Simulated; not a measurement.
# Monolayer H-WS2: surface electronic structure, part 2 of 3

Wanted: the bands by layer, the work function or ionisation potential, and valence spectra of monolayer H-WS2.

From the literature, measured:
- Spin–orbit splitting, valence band splitting at K: 0.42 eV (k-resolved PEEM (microARPES), EDC fits; transferred single layer on hBN flake, annealed in UHV). “Imaging microscopic electronic contrasts at the interface of single-layer WS2 with oxide and boron nitride substrates”, 2019, arxiv:1903.10400.
- Band energy, valence band maximum at K above the local valence band maximum at Gamma: 0.2 eV (k-resolved PEEM (microARPES), EDC fits; transferred single layer; same offset found on SiO2, TiO2 and hBN; one value quoted for all three substrates (hBN, SiO2, TiO2); bands strongly broadened on the oxides). “Imaging microscopic electronic contrasts at the interface of single-layer WS2 with oxide and boron nitride substrates”, 2019, arxiv:1903.10400.
- Spin–orbit splitting, W 4f core-level spin-orbit splitting (4f5/2 - 4f7/2): 2.14 eV (high-resolution XPS, photon energy 140 eV; singly-oriented epitaxial single layer on Au(111), growth GR2; 300 K; Core-level doublet separation from peak fit, not the valence-band splitting). “Growth and Structure of Singly-Oriented Single-Layer Tungsten Disulfide on Au(111)”, 2018, arxiv:1806.04928.

DFT, PBEsol, plane-wave PAW, default files, scalar-relativistic (the session's first sound run).

So far, gap on the k-mesh (eV): step 3 (relaxing the atoms) 1.99.

**4. Layer-resolved bands, DOS and potential**

The main run: bands along the zone's path, the projected DOS and the planar potential.

The input, input.yaml:

```yaml
crystal:
  lattice:
    - [3.1236822711, 0.0, 0.0]
    - [-1.5618411356, 2.7051882001, 0.0]
    - [0.0, 0.0, 18.1272518865]
  atoms:
    - { symbol: S, position: [0.6666666667, 0.3333333333, 0.5868173197] }
    - { symbol: W, position: [0.3333333333, 0.6666666667, 0.500068464] }
    - { symbol: S, position: [0.6666666667, 0.3333333333, 0.4133158603] }
kpoints:
  mp_grid: { grid: [12, 12, 1] }
scf:
  occupations: { method: fermi_dirac, width: 0.02 }
  n_extra_bands: 8
hamiltonian:
  xc: pbesol
  pseudopotentials: { kind: paw }
output:
  forces: true
  write_potential: true
  volumetric_format: []
  efg: { contact_densities: true }
  dos:
    projected: true
    de: 0.05
    e_range: [-30, 12]
    method: { smearing: { sigma: 0.12, scheme: gaussian } }
  eigenstates:
    kpoints:
      - [0.33333333, 0.33333333, 0.0]
      - [0.31666667, 0.31666667, 0.0]
      - [0.3, 0.3, 0.0]
      - [0.28333333, 0.28333333, 0.0]
      - [0.26666667, 0.26666667, 0.0]
      - [0.25, 0.25, 0.0]
      # [... 40 more points ...]
      - [0.36666667, 0.26666667, 0.0]
      - [0.35, 0.3, 0.0]
    e_range: [-8.0, 6.0]
    unfold:
      supercell_matrix: [[1, 0, 0], [0, 1, 0], [0, 0, 1]]
      layers:
        axis: 3
        edges: [0.193079, 0.435357, 0.456972, 0.543028, 0.564643, 0.806921]
```

Launch:

```bash
$ dft run input.yaml --threads 2 --pin off --max-ram 4096MiB --backend cpu --events-out ev --progress --plain --runs-dir out
```

Numbers of over 12 decimals in the logs are rounded to 6 here.

The log of the run:

```text
Warning: the atoms were moved onto the symmetric positions of the space group found under crystal.symmetry.tolerance 1.0e-5 (fractional; no operation is sought that the atoms, as they stand in a round, miss by more than twice it, and no atom is moved by as much as it), and the run uses the moved positions. Before a round's move an operation carried an atom to 4.53e-5 Å from where it should land, the largest such dist [...]
[...]
W: output.efg is read without spin–orbit coupling, which moves field gradients at and beside such atoms by some per cent and up to a factor of two; PAW files take it under magnetization.noncollinear and magnetization.spin_orbit
[...]
Crystal: 3 atoms, lattice volume = 153.178 Å³
Basis set: ecut = 420 eV, 2989 PW (Γ), exchange–correlation on 48×48×250 points (8 copies of the dense FFT grid, shifted against one another)
Bands: 21, of which v1, the nominal top of the filled ones, is band 13 counted from 1 (12 counted from 0)
Symmetry: 12 space group operations
[...]
k-points: 19 of 144 (time reversal used)
[...]
SCF iter   1: F=—  HF=-12029.060824 eV  |F-HF|=—  |Δ(HF+E_count)|=         —  Δρ=5.70e-3  dr2=1.17e-1  ethr=1.77e-3  ⟨swp⟩=9.4  Hψ=2842  notcnv=0
[...]
SCF iter   8: F=-12029.049578 eV  HF=-12029.049578 eV  |F-HF|=1.71e-9  |Δ(HF+E_count)|=   1.23e-8  Δρ=5.09e-7  dr2=3.50e-10  ethr=1.79e-10  ⟨swp⟩=11.4  Hψ=2996  notcnv=0
SCF 1 converged in 8 iterations: F = -12029.049578 eV  dr2 = 3.50e-10
[...]
NSCF: frozen V_eff on 48 k-points
[...]
SCF converged after 8 iterations
an eigenvalue changed by more than its tolerance at an iteration that met the thresholds in force, so the SCF went on 1 time: the last check found none over its tolerance
Free energy (F): -12029.049578 eV
[...]
Internal energy: -12029.049578 eV  (E = F + TS)
E sigma→0 (E₀):  -12029.049578 eV
Fermi energy:    1.070236 eV
[...]
--- Forces (eV/Å), atoms counted from 1 ---
  atom   1  S     -0.00000000     0.00000000     0.04957814
  atom   2  W      0.00000000     0.00000000     0.00000000
  atom   3  S     -0.00000000     0.00000000    -0.04957814
  max |Σ_I F_I| component: 3.24e-17 eV/Å
--- PAW observables at the nuclei: V_zz in 10²¹ V/m², potentials from the cell's mean, atoms counted from 1 ---
  atom   1  S  V_zz =    -4.761372   η = 0.0000   by run symmetry: allowed
            electrostatic potential = -1625.927563 V   contact ρ = 19703.228887 e/Å³
  atom   2  W  V_zz =   -16.783932   η = 0.0000   by run symmetry: allowed
            electrostatic potential = -14793.634453 V   contact ρ = 8810863.976126 e/Å³
  atom   3  S  V_zz =    -4.761372   η = 0.0000   by run symmetry: allowed
            electrostatic potential = -1625.927563 V   contact ρ = 19703.228887 e/Å³
--- Band table (eV; the first three rows and the last of 19) ---
  k-point 0: bands = [... 9 lower, -2.1780, -1.4322, -1.4322, -0.1273, 3.1322, 3.1322, 3.2911, 3.2911, ... 4 higher]
  k-point 1: bands = [... 9 lower, -2.5435, -1.6272, -1.2848, -0.1677, 2.9595, 3.0179, 3.1776, 3.3595, ... 4 higher]
  k-point 2: bands = [... 9 lower, -2.2738, -2.0786, -1.3183, -0.3931, 2.4636, 2.9359, 3.0184, 3.8732, ... 4 higher]
  k-point 18: bands = [... 9 lower, -3.8236, -3.2731, -2.3699, 0.0867, 2.1227, 3.3398, 4.2879, 5.9685, ... 4 higher]
```

Wall time 14 s (2 threads of AMD EPYC 7R43, shared host); peak memory 0.49 GiB.

This step gave:

| Property | Result |
| --- | --- |
| free energy | -12029.0496 eV |
| symmetry operations | 12 |
| zero of energy | valence-band maximum |
| share of occupied states in no projected shell | 0.0132 of the occupied states in the window |

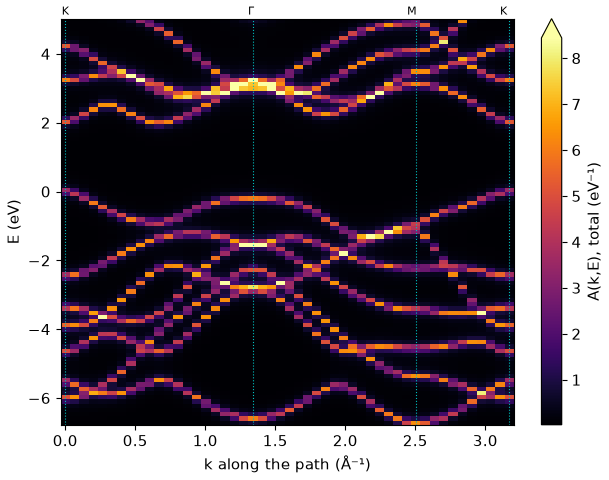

A(k,E), total over k along the path and E. Zero: valence-band maximum.

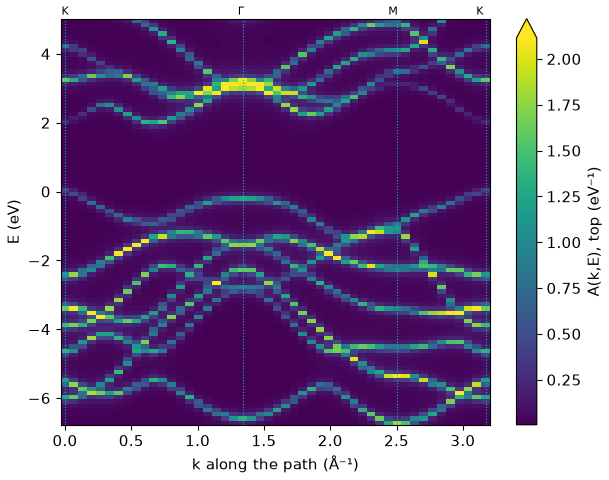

A(k,E), top over k along the path and E. Zero: valence-band maximum.

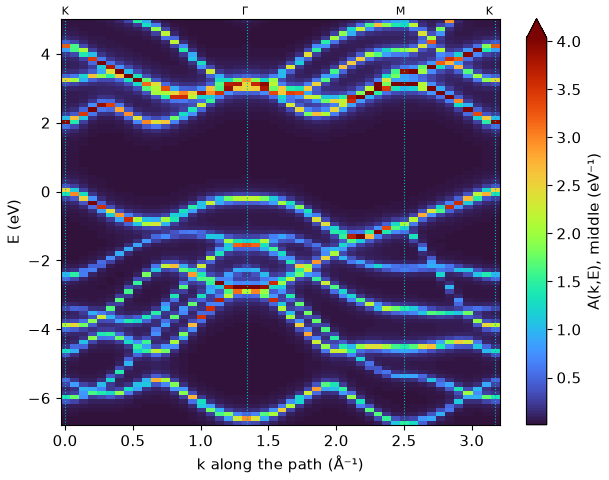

A(k,E), middle over k along the path and E. Zero: valence-band maximum.

Peaks of A(k,E) at the labelled points: for each region the eleven nearest the zero at most, each over 6 % of that point's highest, and the highest may be left out; weight and spread sum the levels within three half widths or 0.3 eV, so near peaks share levels. Peaks of the spectral function, the first 40 of 81 rows:

| point | weight on | E (eV) | A (1/eV) | weight near the peak | rms spread of levels (eV) |
| --- | --- | --- | --- | --- | --- |
| K | total | -6 | 6.248 | 1 | 0 |
| K | total | -5.54 | 6.429 | 1 | 0 |
| K | total | -4.66 | 6.426 | 1 | 0 |
| K | total | -3.92 | 6.371 | 1 | 0 |
| K | total | -3.36 | 6.427 | 1 | 0 |
| K | total | -2.46 | 6.404 | 1 | 0 |
| K | total | 0 | 6.349 | 1 | 0 |
| K | total | 2.04 | 6.247 | 1 | 0 |
| K | total | 3.24 | 6.176 | 1 | 0 |
| K | total | 4.2 | 6.384 | 1 | 0 |
| K | top | -6 | 1.536 | 0.245 | 0 |
| K | top | -5.54 | 2.026 | 0.316 | 0 |
| K | top | -4.66 | 1.789 | 0.278 | 0 |
| K | top | -3.92 | 1.678 | 0.262 | 0 |
| K | top | -3.36 | 2.537 | 0.397 | 0 |
| K | top | -2.46 | 1.921 | 0.3 | 0 |
| K | top | 0 | 0.72 | 0.113 | 0 |
| K | top | 2.04 | 0.26 | 0.041 | 0 |
| K | top | 3.24 | 1.638 | 0.266 | 0 |
| K | top | 4.2 | 0.903 | 0.141 | 0 |
| K | middle | -6 | 1.717 | 0.277 | 0 |
| K | middle | -5.54 | 0.858 | 0.131 | 0 |
| K | middle | -4.66 | 1.672 | 0.26 | 0 |
| K | middle | -3.92 | 2.528 | 0.401 | 0 |
| K | middle | -3.36 | 0.421 | 0.061 | 0 |
| K | middle | -2.46 | 1.693 | 0.265 | 0 |
| K | middle | 0 | 4.535 | 0.715 | 0 |
| K | middle | 2.04 | 4.764 | 0.764 | 0 |
| K | middle | 3.24 | 2.52 | 0.407 | 0 |
| K | middle | 4.2 | 3.962 | 0.622 | 0 |
| Γ | total | -6.58 | 6.27 | 1 | 0 |
| Γ | total | -2.82 | 12.61 | 2 | 0 |
| Γ | total | -2.26 | 6.362 | 1 | 0 |
| Γ | total | -1.52 | 12.76 | 2 | 0 |
| Γ | total | -0.22 | 6.386 | 1 | 0 |
| Γ | total | 3.04 | 13.85 | 4 | 0.079 |
| Γ | total | 3.2 | 13.9 | 4 | 0.079 |
| Γ | top | -6.58 | 1.419 | 0.226 | 0 |
| Γ | top | -2.82 | 1.499 | 0.236 | 0 |
| Γ | top | -2.26 | 1.991 | 0.317 | 0 |

The DOS has structure finer than the step of the table below, so its rows give means over 2 eV, whole bins alone (the curve runs from -16.7 to 6.16 eV). Peaks (eV: height): total -12.4: 4.30, -4.4: 4.85, -3.6: 4.28, 3.0: 4.76; S 3p -4.4: 2.74, -3.6: 2.85, -2.0: 3.04, -1.3: 2.02; W 5d -4.4: 1.37, -0.9: 1.56, 3.0: 2.91, 3.4: 2.26; S 3s -12.4: 3.36, -4.4: 0.431; W 6s -14.5: 0.218, -14.1: 0.230, -13.6: 0.215, 5.6: 0.365.

* holds the states left over by the projection beside any projected weight of its own. DOS against E, zero at the valence-band maximum; means over each step; values in states/eV/cell:

| E (eV) | total | S 3p | W 5d | S 3s | W 6s | W 6p* |
| --- | --- | --- | --- | --- | --- | --- |
| -14 | 0.703 | 0.0332 | 0.0277 | 0.500 | 0.134 | 0.00706 |
| -12 | 1.29 | 0.0348 | 0.200 | 1.02 | 0.0231 | 0.0104 |
| -10 | 0 | 0 | 0 | 0 | 0 | 0 |
| -8 | 8.0e-5 | 5.2e-5 | 1.3e-5 | 4.2e-6 | 9.1e-6 | 1.5e-6 |
| -6 | 1.46 | 0.880 | 0.426 | 0.0544 | 0.0716 | 0.0263 |
| -4 | 2.35 | 1.43 | 0.702 | 0.120 | 0.0520 | 0.0470 |
| -2 | 2.37 | 1.62 | 0.628 | 0.0528 | 0.0126 | 0.0580 |
| 0 | 0.818 | 0.264 | 0.511 | 0.0120 | 0.00882 | 0.0221 |
| 2 | 1.46 | 0.505 | 0.843 | 0.0202 | 0.0190 | 0.0694 |
| 4 | 2.29 | 0.768 | 1.25 | 0.0743 | 0.0238 | 0.172 |

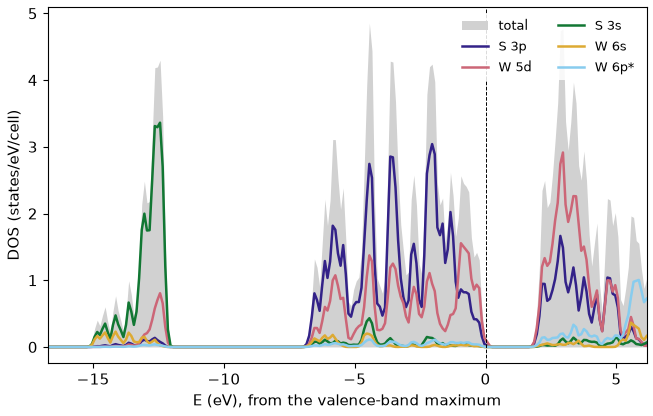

DOS, plotted against E.

Sums over each group's atoms; a table of it gives point samples, which can step over narrow peaks. Table of DOS of the group by E, zero at the valence-band maximum; values in states/eV:

| E (eV) | layer 2: W 5d | layer 1: S 3p | layer 3: S 3p | layer 1: S 3s | layer 3: S 3s | layer 2: W 6s |
| --- | --- | --- | --- | --- | --- | --- |
| -16 | 0 | 0 | 0 | 0 | 0 | 0 |
| -14 | 0.0105 | 0.0141 | 0.0141 | 0.155 | 0.155 | 0.142 |
| -12 | 0.0197 | 5.8e-4 | 5.8e-4 | 0.0386 | 0.0386 | 1.0e-4 |
| -10 | 0 | 0 | 0 | 0 | 0 | 0 |
| -8 | 0 | 0 | 0 | 0 | 0 | 0 |
| -6 | 0.697 | 0.669 | 0.669 | 0.0392 | 0.0392 | 0.154 |
| -4 | 0.281 | 0.292 | 0.292 | 0.0246 | 0.0246 | 0.0187 |
| -2 | 0.865 | 1.34 | 1.34 | 0.0555 | 0.0555 | 0.0189 |
| 0 | 0.164 | 0.0304 | 0.0304 | 7.6e-4 | 7.6e-4 | 0.00162 |
| 2 | 0.517 | 0.195 | 0.195 | 0.00578 | 0.00578 | 0.0172 |
| 4 | 0.903 | 0.289 | 0.289 | 0.0431 | 0.0431 | 0.0125 |
| 6 | 0.0634 | 0.0340 | 0.0340 | 0.0221 | 0.0221 | 0.176 |

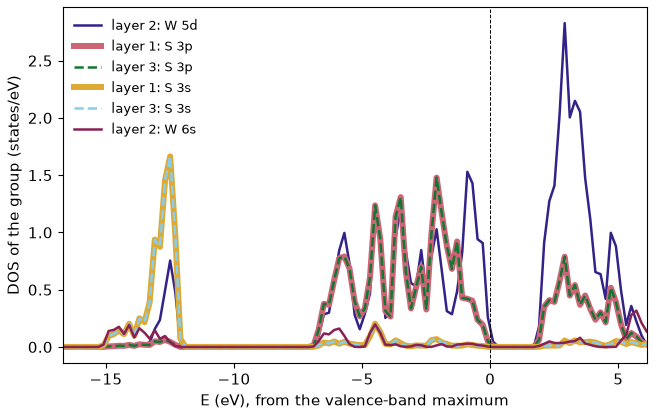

DOS of the group, plotted against E.

This run's widths, added to any smearing of the DOS itself: Gaussian 0.35 eV, Lorentzian 0.2 eV plus 0.05 an eV of depth. The intensity by binding energy, zero at the valence-band maximum; values in % of the maximum within 13 eV:

| binding energy (eV) | 150 eV | 1486.7 eV | 5950 eV |
| --- | --- | --- | --- |
| -1 | 1.97 | 2.93 | 2.63 |
| 0 | 10.4 | 27.0 | 25.6 |
| 1 | 51.7 | 90.7 | 82.6 |
| 2 | 99.0 | 87.2 | 68.6 |
| 3 | 56.7 | 68.2 | 58.1 |
| 4 | 62.0 | 67.6 | 57.6 |
| 5 | 47.9 | 50.0 | 42.4 |
| 6 | 51.8 | 59.7 | 52.6 |
| 7 | 11.1 | 11.8 | 10.5 |
| 8 | 3.34 | 3.97 | 3.64 |
| 9 | 2.55 | 3.31 | 3.18 |
| 10 | 3.14 | 4.42 | 4.40 |
| 11 | 6.42 | 9.60 | 9.74 |
| 12 | 31.5 | 48.9 | 49.8 |
| 13 | 55.4 | 81.3 | 83.6 |
| 14 | 20.0 | 27.9 | 30.3 |
| 15 | 8.07 | 11.3 | 12.7 |
| 16 | 2.66 | 3.76 | 4.05 |

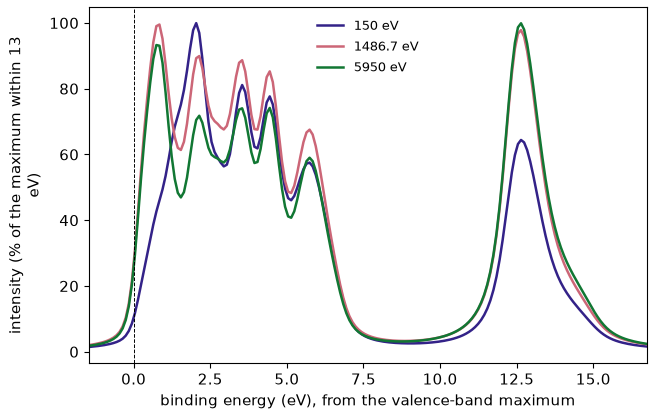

Intensity against binding energy.

Maxima picked by a test of local sharpness, so broad peaks and shoulders can be missing; peaks within 0.45 eV of a curve's cut are left out. Valence peaks, by row:

| photon energy (eV) | binding energy (eV) | height (% of the maximum within 13 eV) | main shell | its share (%) |
| --- | --- | --- | --- | --- |
| 150 | 12.67 | 64.46 | S 3s | 93.46 |
| 150 | 5.716 | 57.62 | S 3p | 88.88 |
| 150 | 4.416 | 77.73 | S 3p | 84.53 |
| 150 | 3.566 | 81.15 | S 3p | 90.98 |
| 150 | 2.016 | 100 | S 3p | 92.56 |
| 1487 | 12.62 | 97.95 | S 3s | 78.21 |
| 1487 | 5.716 | 67.62 | W 5d | 68.83 |
| 1487 | 4.416 | 85.45 | W 5d | 62.07 |
| 1487 | 3.516 | 88.99 | W 5d | 69.27 |
| 1487 | 2.116 | 90.34 | W 5d | 62.78 |
| 1487 | 0.8165 | 100 | W 5d | 85.64 |
| 5950 | 12.62 | 100 | S 3s | 77.64 |
| 5950 | 5.716 | 59.01 | W 5d | 79.95 |
| 5950 | 4.416 | 74.3 | W 5d | 72.36 |
| 5950 | 3.516 | 74.35 | W 5d | 84.04 |
| 5950 | 2.116 | 71.91 | W 5d | 79.94 |
| 5950 | 0.7665 | 93.83 | W 5d | 92.85 |

From the valence-band maximum. Planar mean, electrostatic potential against z:

| z (Å) | planar mean, electrostatic potential (eV) |
| --- | --- |
| 0 | 5.71 |
| 1 | 5.71 |
| 2 | 5.71 |
| 3 | 5.71 |
| 4 | 5.71 |
| 5 | 5.69 |
| 6 | 5.24 |
| 7 | -4.07 |
| 8 | -7.38 |
| 9 | -18.0 |
| 10 | -6.86 |
| 11 | -6.01 |
| 12 | 4.99 |
| 13 | 5.68 |
| 14 | 5.71 |
| 15 | 5.71 |
| 16 | 5.71 |
| 17 | 5.71 |

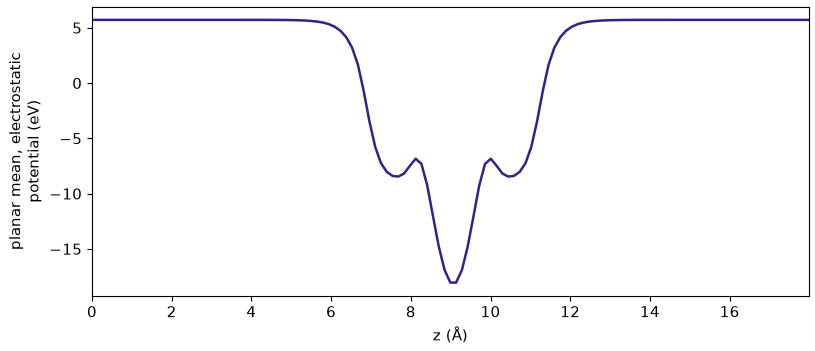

Planar mean, electrostatic potential against z.

The intensity has structure finer than the step of the table below, so its rows give means over 2 eV, whole bins alone (the curve runs from -16.7 to 1.46 eV). Peaks (eV: height): S K-beta -2.0: 99.8; S K-beta, E along x -3.5: 88.5; S K-beta, E along y -3.5: 88.5; S K-beta, E along z -4.4: 97.1, -2.0: 131; S L2,3 -12.6: 99.8, -4.4: 14.7.

Shapes are the site's partial DOS without matrix elements, which overweights lines from ligand s bands. The intensity by emission energy less the core level's binding energy, zero at the valence-band maximum; means over each step; values in % of the unpolarised maximum:

| emission energy less the core level's binding energy (eV) | S K-beta | S K-beta, E along x | S K-beta, E along y | S K-beta, E along z | S L2,3 | W L-beta5 |
| --- | --- | --- | --- | --- | --- | --- |
| -14 | 2.21 | 2.06 | 2.06 | 2.51 | 32.9 | 18.0 |
| -12 | 2.48 | 2.31 | 2.31 | 2.82 | 50.1 | 23.6 |
| -10 | 2.09 | 2.14 | 2.14 | 1.99 | 3.18 | 27.0 |
| -8 | 6.76 | 7.39 | 7.39 | 5.50 | 1.17 | 41.3 |
| -6 | 46.1 | 51.3 | 51.3 | 35.9 | 3.88 | 69.9 |
| -4 | 74.3 | 72.7 | 72.7 | 77.7 | 7.19 | 94.1 |
| -2 | 82.7 | 73.2 | 73.2 | 102 | 3.53 | 96.9 |
| 0 | 22.5 | 19.8 | 19.8 | 28.1 | 0.932 | 71.7 |

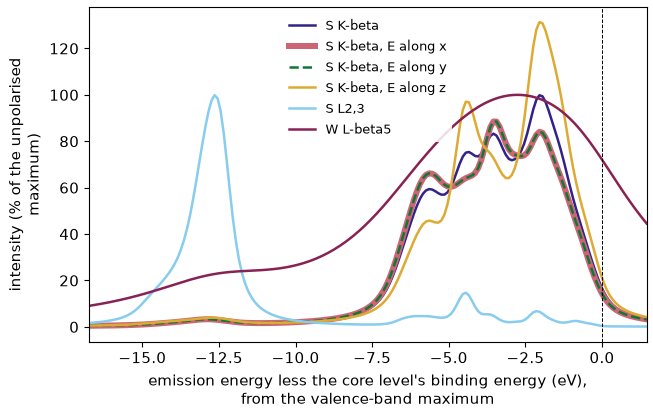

Intensity against emission energy less the core level's binding energy.

Table of broadened DOS, unweighted empty DOS by E, zero at the valence-band maximum; read off at these points:

| E (eV) | broadened DOS, unweighted empty DOS (states/eV/cell) |
| --- | --- |
| 1.00 | 2.6e-5 |
| 1.50 | 0.0329 |
| 2.00 | 1.05 |
| 2.50 | 2.68 |
| 3.00 | 3.78 |
| 3.50 | 3.13 |
| 4.00 | 1.87 |
| 4.50 | 1.44 |
| 4.76 | 1.74 |
| 5.00 | 1.54 |
| 5.50 | 1.37 |

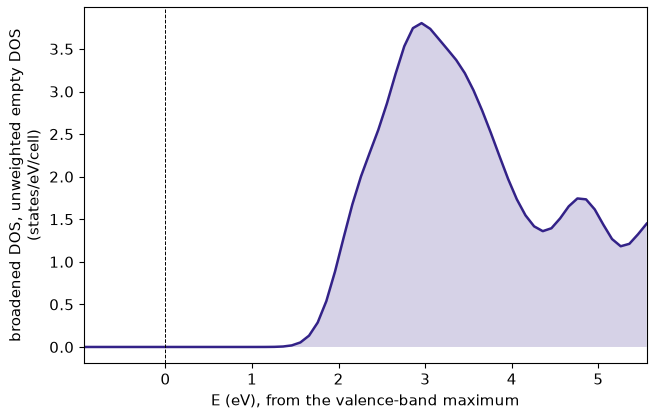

Broadened DOS, unweighted empty DOS against E.

The spectra weight each projected shell by its atomic cross section (Dirac–Hartree–Slater) and angular factor, for unpolarised light with the analyser at 54.7° from the beam. Broadening, on top of any smearing of the DOS itself: a Gaussian of 0.35 eV and a Lorentzian of 0.2 eV plus 0.05 times the binding energy (full widths), Fermi edge at 77 K. Each atom is damped by exp[−depth/(λ cos θ)], θ = 75° from the normal, λ from the universal curve. Curves are cut 10 eV under the photon energy, above any shell that the free atom's threshold puts out of reach, or at the lower edge of the window: 16.8 eV at 150 eV, 16.8 eV at 1486.7 eV and 16.8 eV at 5950 eV. A star in tables and legends marks shells that hold the states left over by the projection (1.3 % of the filled ones), a stand-in for orbitals that the files don't project on. Dipole terms alone, which is rough above 3 keV; no background, satellites or final-state effects.

Share of each shell in the spectrum's area (%), by photon energy:

| shell | 150 eV | 1486.7 eV | 5950 eV |
| --- | --- | --- | --- |
| S 3s | 26.6 | 27.0 | 30.0 |
| S 3p | 68.6 | 17.0 | 5.4 |
| W 6s | 0.3 | 1.1 | 3.3 |
| W 5d | 4.5 | 54.6 | 60.6 |

Cross sections used, in Mb an electron:

| shell | 150 eV | 1486.7 eV | 5950 eV |
| --- | --- | --- | --- |
| S 3s | 0.067 | 9.8e-4 | 3.4e-5 |
| S 3p | 0.071 | 2.5e-4 | 2.5e-6 |
| W 6s | 0.0060 | 2.4e-4 | 2.2e-5 |
| W 5d | 0.012 | 0.0015 | 4.8e-5 |

[end of part 2 of 3]

[Logs are printed without paths, hosts, clocks, repeated set-up lines and the standing remarks that a program may print on its own settings, such as how far it seeks lower states.]

[Hosts, paths, dates, database ids (printed as entryN), source tags and the programs' standing remarks are cut or masked in the printed files.]

[Maps of the electrostatic potential energy from the program leave out the sawtooth potential of an applied field or a dipole correction, so their vacuum need not be flat; work functions include it.]
